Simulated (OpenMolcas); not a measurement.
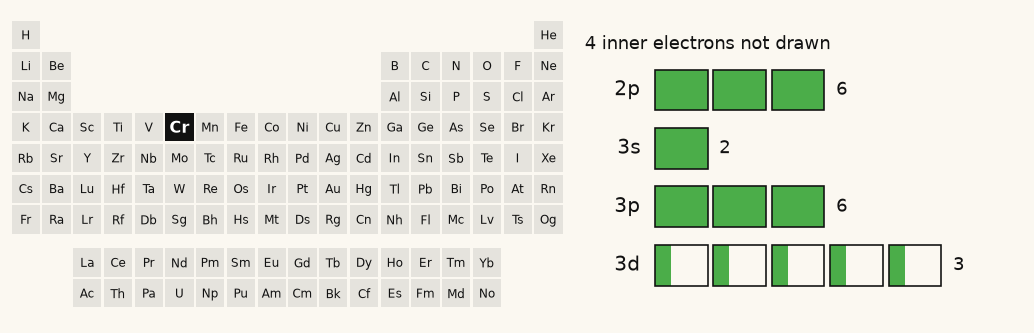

Left, the place of chromium in the periodic table; right, the outer shells of the leading configuration of the lowest level: a box for each of the 2l + 1 orbitals, shaded by the share of the shell that is filled, with the electron count at the right.

# Cr³⁺: multiconfigurational calculation

Cr³⁺, among 5 point charges of −2.6 e at 1.77 Å, trigonal bipyramid (D3h), axial distortion 1.09, whose field is part of the energies. Computed at this level: state-averaged CASSCF, active space 3 electrons in the shell 3d, basis ANO-RCC-VDZP, DKH2 scalar Hamiltonian, spin-orbit coupling by RASSI with atomic mean-field integrals (OpenMolcas).

### Input
```
&GATEWAY
Coord
1

Cr 0.0 0.0 0.0
Basis=ANO-RCC-VDZP
Group=NoSym
NoMove
AngMom=0.0 0.0 0.0
AMFI
XField
5 Angstrom 0
1.770000 0.000000 0.000000 -2.600000
-0.885000 1.532865 0.000000 -2.600000
-0.885000 -1.532865 0.000000 -2.600000
0.000000 0.000000 1.929300 -2.600000
0.000000 0.000000 -1.929300 -2.600000
&SEWARD
&RASSCF
FileOrb=start.orb
Symmetry=1
Spin=4
nActEl=3 0 0
Inactive=9
Ras2=5
CIRoot=10 10 1
SDav=10
CIMx=300
Iter=120 100
PrWF=0.3
OrbListing=Nothing
MaxOrb=0
>>> COPY $Project.JobIph JOB001
&RASSCF
FileOrb=start.orb
Symmetry=1
Spin=2
nActEl=3 0 0
Inactive=9
Ras2=5
CIRoot=40 40 1
SDav=40
CIMx=300
Iter=120 100
PrWF=0.3
OrbListing=Nothing
MaxOrb=0
>>> COPY $Project.JobIph JOB002
&RASSI
NrOfJobIphs=2 10 40
1 2 3 4 5 6 7 8 9 10
1 2 3 4 5 6 7 8 9 10 11 12 13 14 15 16 17 18 19 20 21 22 23 24 25 26 27
28 29 30 31 32 33 34 35 36 37 38 39 40
IphNames
JOB001
JOB002
EJob
SpinOrbit
DIPRint=1.0
SOCoupling=1000.0
Subsets=2
Property=9
'ANGMOM' 1 'ANGMOM' 2 'ANGMOM' 3 'MLTPL  1' 1 'MLTPL  1' 2 'MLTPL  1' 3
'AMFI' 1 'AMFI' 2 'AMFI' 3
SOProperty=3
'ANGMOM' 1 'ANGMOM' 2 'ANGMOM' 3
```

The file start.orb holds starting orbitals from an earlier step. A driver script formed the levels outside the program, from RASSI's spin-orbit matrix and the active-space energies, averaged over the components of each term or state.

Hardware: 1 thread of Arm Neoverse V1, 24 GiB of memory available, shared host.

Launched with:
```bash
OMP_NUM_THREADS=1 MOLCAS_MEM=1689 MOLCAS_PROJECT=a pymolcas a.inp > a.log  # once for each step of the input, in one work folder
```

### Log (extracts)
```
--- SEWARD ---
Basis set label: CR.ANO-RCC...5S4P2D1F.

      Electronic valence basis set:
      ------------------
      Associated Effective Charge  24.000000 au
      Associated Actual Charge     24.000000 au
      Nuclear Model: Point charge

      Shell  nPrim  nBasis  Cartesian Spherical Contaminant
         s      21       5        X
         p      15       4        X
         d      10       2                 X
         f       6       1                 X
                  Relativistic Douglas-Kroll-Hess integrals:
                    - DKH order of Hamiltonian: 2
                    - DKH order of Properties : 0
                  Atomic mean-field integrals
--- RASSCF ---
Wave function specifications:
      -----------------------------

      Number of closed shell electrons          18
      Number of electrons in active shells       3
      Max number of holes in RAS1 space          0
      Max nr of electrons in RAS3 space          0
      Number of inactive orbitals                9
      Number of active orbitals                  5
      Number of secondary orbitals              20
      Spin quantum number                      1.5
      State symmetry                             1
Orbital specifications:
      -----------------------

      Symmetry species                           1
                                                 a
      Frozen orbitals                            0
      Inactive orbitals                          9
      Active orbitals                            5
      RAS1 orbitals                              0
      RAS2 orbitals                              5
      RAS3 orbitals                              0
      Secondary orbitals                        20
      Deleted orbitals                           0
      Number of basis functions                 34
      Number of CSFs                            10
      Number of root(s) required                10
      Iter CI   SX   CI       RASSCF       Energy    max ROT     max BLB   max BLB  Level Ln srch  Step   QN
          iter iter root      energy       change     param      element    value   shift minimum  type update
 Nr of preliminary CI iterations:   1
      Total energies have been shifted. Add                -1000.00 au
        1   1    9    0   -58.79372692    0.00E+00  -2.12E-01*   9  22 1 -3.84E-01*  0.30   0.00    SX    NO
        2   1   10    0   -59.01882108   -2.25E-01*  6.78E-02    8  21 1  1.68E-01*  0.54   0.00    SX    NO
        3   1    9    0   -59.03429596   -1.55E-02*  1.63E-02    9  22 1 -2.11E-02*  0.47   0.00    SX    NO
        4   1    9    0   -59.03551580   -1.22E-03*  8.91E-03    9  22 1  1.01E-02*  0.49   0.00    SX    NO
        5   1    8    0   -59.03564516   -1.29E-04* -3.53E-03    7  20 1 -2.50E-03*  0.48   1.04    QN   YES
        6   1    7    0   -59.03566426   -1.91E-05* -1.03E-03    7  20 1 -9.76E-04*  0.48   1.29    QN   YES
        7   1    6    0   -59.03566560   -1.34E-06*  8.59E-05    9  22 1 -1.28E-04*  0.48   1.06    QN   YES
        8   1    5    0   -59.03566563   -2.83E-08*  2.37E-05    6  16 1 -2.34E-05   0.48   1.28    QN   YES
        9   1    4    0   -59.03566563   -1.97E-09   1.68E-06    7  14 1 -2.78E-06   0.48   1.03    QN   YES
      Convergence after  9 iterations
       10   1    4    0   -59.03566563   -1.52E-11   1.68E-06    7  14 1 -9.81E-07   0.48   1.03    QN   YES
      Natural orbitals and occupation numbers for root  1
      sym 1:   1.000000   1.000000   0.000000   0.000000   1.000000
      Natural orbitals and occupation numbers for root  2
      sym 1:   0.000000   1.000000  -0.000000   1.000000   1.000000
      Natural orbitals and occupation numbers for root  3
      sym 1:   0.800825   1.000000   0.199175   0.199175   0.800825
::    RASSCF root number  1 Total energy:  -1059.08124654
::    RASSCF root number  2 Total energy:  -1059.08124654
::    RASSCF root number  3 Total energy:  -1059.06081725
::    RASSCF root number  4 Total energy:  -1059.06081725
::    RASSCF root number  5 Total energy:  -1059.04432132
::    RASSCF root number  6 Total energy:  -1059.04408447
::    RASSCF root number  7 Total energy:  -1059.04270738
::    RASSCF root number  8 Total energy:  -1058.98409312
::    RASSCF root number  9 Total energy:  -1058.98409312
::    RASSCF root number 10 Total energy:  -1058.97322929
--- RASSCF ---
Wave function specifications:
      -----------------------------

      Number of closed shell electrons          18
      Number of electrons in active shells       3
      Max number of holes in RAS1 space          0
      Max nr of electrons in RAS3 space          0
      Number of inactive orbitals                9
      Number of active orbitals                  5
      Number of secondary orbitals              20
      Spin quantum number                      0.5
      State symmetry                             1
Orbital specifications:
      -----------------------

      Symmetry species                           1
                                                 a
      Frozen orbitals                            0
      Inactive orbitals                          9
      Active orbitals                            5
      RAS1 orbitals                              0
      RAS2 orbitals                              5
      RAS3 orbitals                              0
      Secondary orbitals                        20
      Deleted orbitals                           0
      Number of basis functions                 34
      Number of CSFs                            40
      Number of root(s) required                40
      Iter CI   SX   CI       RASSCF       Energy    max ROT     max BLB   max BLB  Level Ln srch  Step   QN
          iter iter root      energy       change     param      element    value   shift minimum  type update
 Nr of preliminary CI iterations:   1
      Total energies have been shifted. Add                -1000.00 au
        1   1    8    0   -58.92453731    0.00E+00   1.91E-02   12  25 1 -1.44E-02*  0.47   0.00    SX    NO
        2   1    9    0   -58.92588138   -1.34E-03* -4.12E-03    8  20 1 -1.60E-02*  0.44   0.00    SX    NO
        3   1    8    0   -58.92603160   -1.50E-04* -3.22E-03    4  21 1 -1.40E-03*  0.45   0.00    SX    NO
        4   1    8    0   -58.92605150   -1.99E-05* -9.59E-04    7  21 1 -1.72E-03*  0.44   0.00    SX    NO
        5   1    7    0   -58.92605451   -3.01E-06* -9.06E-04   10  18 1 -1.90E-04*  0.44   1.33    QN   YES
        6   1    5    0   -58.92605512   -6.11E-07*  7.92E-05    7  21 1  3.09E-05   0.44   1.00    QN   YES
        7   1    5    0   -58.92605513   -6.26E-09   6.56E-05    8  20 1  1.49E-05   0.44   1.61    QN   YES
      Convergence after  7 iterations
        8   1    5    0   -58.92605513   -1.30E-09   6.56E-05   12  15 1  2.15E-06   0.44   1.61    QN   YES
      Natural orbitals and occupation numbers for root  1
      sym 1:   1.003929   0.450216   0.061337   0.856972   0.627546
      Natural orbitals and occupation numbers for root  2
      sym 1:   0.453382   0.856972   0.060359   0.625358   1.003929
      Natural orbitals and occupation numbers for root  3
      sym 1:   0.834433   0.187683   0.052363   1.018132   0.907389
::    RASSCF root number  1 Total energy:  -1058.99716252
::    RASSCF root number  2 Total energy:  -1058.99716252
::    RASSCF root number  3 Total energy:  -1058.99615559
::    RASSCF root number  4 Total energy:  -1058.99615559
::    RASSCF root number  5 Total energy:  -1058.99470061
::    RASSCF root number  6 Total energy:  -1058.99470061
::    RASSCF root number  7 Total energy:  -1058.99145927
::    RASSCF root number  8 Total energy:  -1058.98272749
::    RASSCF root number  9 Total energy:  -1058.98069404
::    RASSCF root number 10 Total energy:  -1058.97507317
::    RASSCF root number 11 Total energy:  -1058.97458955
::    RASSCF root number 12 Total energy:  -1058.97458955
::    RASSCF root number 13 Total energy:  -1058.96359126
::    RASSCF root number 14 Total energy:  -1058.96359126
::    RASSCF root number 15 Total energy:  -1058.96313870
::    RASSCF root number 16 Total energy:  -1058.96313870
::    RASSCF root number 17 Total energy:  -1058.95607904
::    RASSCF root number 18 Total energy:  -1058.95607904
::    RASSCF root number 19 Total energy:  -1058.94729830
::    RASSCF root number 20 Total energy:  -1058.94715476
::    RASSCF root number 21 Total energy:  -1058.94715476
::    RASSCF root number 22 Total energy:  -1058.94609844
::    RASSCF root number 23 Total energy:  -1058.94225942
::    RASSCF root number 24 Total energy:  -1058.94147257
::    RASSCF root number 25 Total energy:  -1058.93456293
::    RASSCF root number 26 Total energy:  -1058.93456293
::    RASSCF root number 27 Total energy:  -1058.91318574
::    RASSCF root number 28 Total energy:  -1058.91318574
::    RASSCF root number 29 Total energy:  -1058.88427739
::    RASSCF root number 30 Total energy:  -1058.88427739
--- RASSI ---
SPIN-FREE ENERGIES:
  (Shifted by EMIN (a.u.) =      -1059.0812465397)

 SF State       Relative EMIN(au)   Rel lowest level(eV)    D:o, cm**(-1)      L_eff

     1             0.0000000000        0.0000000000              0.0000         2.9
     2             0.0000000000        0.0000000000              0.0000         2.9
     3             0.0204292942        0.5559094150           4483.7118         2.9
     4             0.0204292942        0.5559094150           4483.7118         2.9
     5             0.0369252157        1.0047863061           8104.1481         2.9
     6             0.0371620713        1.0112314764           8156.1319         2.9
     7             0.0385391556        1.0487038475           8458.3670         3.0
    11             0.0840840171        2.2880426654          18454.3086         4.0
    12             0.0840840171        2.2880426654          18454.3086         4.0
    13             0.0850909518        2.3154427556          18675.3053         3.9
    14             0.0850909518        2.3154427556          18675.3053         3.9
    15             0.0865459277        2.3550346655          18994.6356         4.0
    16             0.0865459277        2.3550346655          18994.6356         4.0
    17             0.0897872658        2.4432359686          19706.0271         3.7
     9             0.0971534149        2.6436790968          21322.7099         1.1
     8             0.0971534149        2.6436790968          21322.7099         1.1
    18             0.0985190502        2.6808399289          21622.4322         3.9
    19             0.1005525006        2.7361729313          22068.7230         4.0
    20             0.1061733730        2.8891246611          23302.3619         3.1
    21             0.1066569910        2.9022845788          23408.5038         4.8
    22             0.1066569910        2.9022845788          23408.5038         4.8
    10             0.1080172471        2.9392990325          23707.0455         1.0
    23             0.1176552807        3.2015632857          25822.3493         4.0
    24             0.1176552807        3.2015632857          25822.3493         4.0
    25             0.1181078352        3.2138779230          25921.6736         2.0
    26             0.1181078352        3.2138779230          25921.6736         2.0
    27             0.1251675020        3.4059812420          27471.0914         3.3
    28             0.1251675020        3.4059812420          27471.0914         3.3
    29             0.1339482373        3.6449172208          29398.2400         4.8
    30             0.1340917843        3.6488233348          29429.7449         4.6
    31             0.1340917843        3.6488233348          29429.7449         4.6
    32             0.1351481013        3.6775671860          29661.5797         4.8
    33             0.1389871242        3.7820323208          30504.1479         2.4
    34             0.1397739661        3.8034433796          30676.8397         3.9
    35             0.1466836051        3.9914642347          32193.3302         3.6
    36             0.1466836051        3.9914642347          32193.3302         3.6
    37             0.1680608005        4.5731673563          36885.0822         3.4
    38             0.1680608005        4.5731673563          36885.0822         3.4
    39             0.1969691529        5.3598036980          43229.7322         2.9
    40             0.1969691529        5.3598036980          43229.7322         2.9
Eigenvalues of complex Hamiltonian:
   -----------------------------------
  (Shifted by EMIN (a.u.) =      -1059.0812465397)

 SO State       Relative EMIN(au)   Rel lowest level(eV)    D:o, cm**(-1)     J-value

     1            -0.0013293058        0.0000000000              0.0000         2.5
     2            -0.0013293058        0.0000000000              0.0000         2.5
     3            -0.0005620456        0.0208782151            168.3942         2.8
     4            -0.0005620456        0.0208782151            168.3942         2.8
     5             0.0002718799        0.0435704825            351.4196         2.8
     6             0.0002718799        0.0435704825            351.4196         2.8
     7             0.0011681558        0.0679593932            548.1295         2.6
     8             0.0011681558        0.0679593932            548.1295         2.6
     9             0.0196527239        0.5709501144           4605.0232         2.8
    10             0.0196527239        0.5709501144           4605.0232         2.8
    11             0.0201505798        0.5844974627           4714.2900         3.2
    12             0.0201505798        0.5844974627           4714.2900         3.2
    13             0.0205856201        0.5963355130           4809.7703         3.3
    14             0.0205856201        0.5963355130           4809.7703         3.3
    15             0.0210847537        0.6099176301           4919.3174         3.1
    16             0.0210847537        0.6099176301           4919.3174         3.1
    17             0.0351380034        0.9923260371           8003.6493         1.7
    18             0.0351380034        0.9923260371           8003.6493         1.7
    19             0.0364139381        1.0270459889           8283.6845         2.2
    20             0.0364139381        1.0270459889           8283.6845         2.2
    21             0.0376654258        1.0611007037           8558.3543         2.1
    22             0.0376654258        1.0611007037           8558.3543         2.1
    23             0.0385827922        1.0860635151           8759.6930         3.3
    24             0.0385827922        1.0860635151           8759.6930         3.3
    25             0.0386941167        1.0890928093           8784.1259         3.7
    26             0.0386941167        1.0890928093           8784.1259         3.7
    27             0.0388370243        1.0929815224           8815.4905         1.7
    28             0.0388370243        1.0929815224           8815.4905         1.7
    29             0.0830855007        2.2970439058          18526.9085         2.2
    30             0.0830855007        2.2970439058          18526.9085         2.2
    31             0.0845866423        2.3378920485          18856.3710         3.0
    32             0.0845866423        2.3378920485          18856.3710         3.0
    33             0.0847904242        2.3434372372          18901.0960         3.4
    34             0.0847904242        2.3434372372          18901.0960         3.4
    35             0.0855059404        2.3629074252          19058.1337         2.4
    36             0.0855059404        2.3629074252          19058.1337         2.4
    37             0.0860751222        2.3783956491          19183.0546         4.1
    38             0.0860751222        2.3783956491          19183.0546         4.1
    39             0.0867240413        2.3960536389          19325.4759         3.6
    40             0.0867240413        2.3960536389          19325.4759         3.6
    41             0.0901034450        2.4880118980          20067.1693         4.0
Weights of the five most important spin-orbit-free states for each spin-orbit state.

 SO State  Total energy (au)           Spin-free states, spin, and weights
 -------------------------------------------------------------------------------------------------------
    1        -0.001329       2 1.5  0.4983    1 1.5  0.4983    3 1.5  0.0016    4 1.5  0.0016   26 0.5  0.0001
    2        -0.001329       2 1.5  0.4983    1 1.5  0.4983    3 1.5  0.0016    4 1.5  0.0016   26 0.5  0.0001
    3        -0.000562       1 1.5  0.4973    2 1.5  0.4973    4 1.5  0.0021    3 1.5  0.0021    5 1.5  0.0004
    4        -0.000562       2 1.5  0.4973    1 1.5  0.4973    4 1.5  0.0021    3 1.5  0.0021    5 1.5  0.0004
    5         0.000272       2 1.5  0.4978    1 1.5  0.4978    3 1.5  0.0016    4 1.5  0.0016    5 1.5  0.0005
    6         0.000272       1 1.5  0.4978    2 1.5  0.4978    4 1.5  0.0016    3 1.5  0.0016    5 1.5  0.0005
    7         0.001168       1 1.5  0.4995    2 1.5  0.4995    5 1.5  0.0003    6 1.5  0.0003   18 0.5  0.0002
    8         0.001168       1 1.5  0.4995    2 1.5  0.4995    5 1.5  0.0003    6 1.5  0.0003   18 0.5  0.0002
    9         0.019653       4 1.5  0.4960    3 1.5  0.4960    7 1.5  0.0073   17 0.5  0.0004    2 1.5  0.0001
   10         0.019653       4 1.5  0.4960    3 1.5  0.4960    7 1.5  0.0073   17 0.5  0.0004    2 1.5  0.0001
   11         0.020151       3 1.5  0.4965    4 1.5  0.4965    7 1.5  0.0037    2 1.5  0.0015    1 1.5  0.0015
   12         0.020151       4 1.5  0.4965    3 1.5  0.4965    7 1.5  0.0037    2 1.5  0.0015    1 1.5  0.0015
```

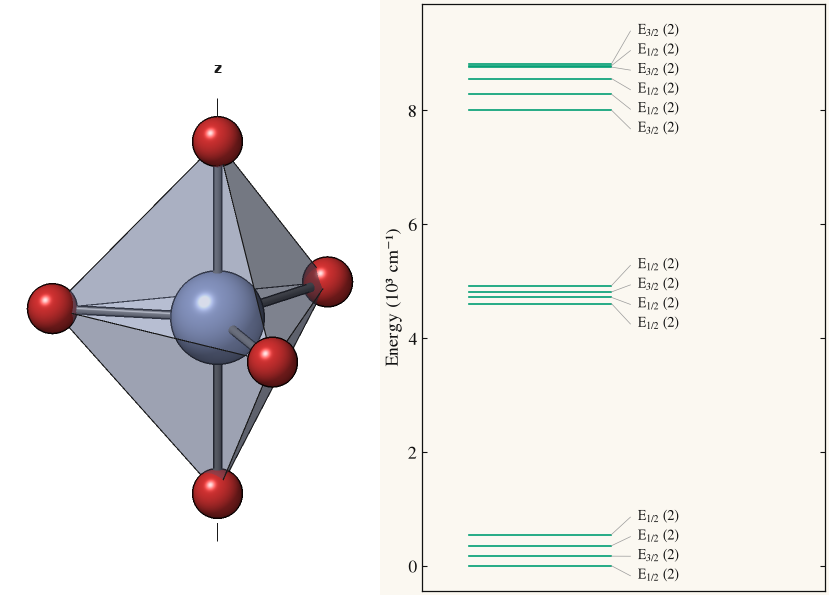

Cr³⁺ (3d³) among 5 point charges of −2.6 e at 1.77 Å, arranged as: trigonal bipyramid (D3h), axial distortion 1.09, with its levels. Labels give the representation in O, Td, D4 or D3 as the site allows (double group for half-integer spin) where it could be assigned and, in brackets, the degeneracy; spin-free states, where drawn, share the zero of the spin-orbit levels. The ground level is E₁/₂, a Kramers doublet, 100 % from states of spin multiplicity 4. Its principal g values are 0.00, 0.00 and 2.17, easy-axis. The next level lies at 168 cm⁻¹ (E₃/₂).

### Key numbers

- outcome: converged
- energy of the lowest spin-free term: −1059.08125 hartree
- energy of the lowest spin-orbit level: −1059.08258 hartree
- largest spread among components of a term: 0.0 cm⁻¹
- wall time: 11 s

### Notes

Without dynamic correlation the splittings between terms come out too large, often by 20 to 50 %. To bear in mind: point charges lack covalency, field too small at true ligand charges.
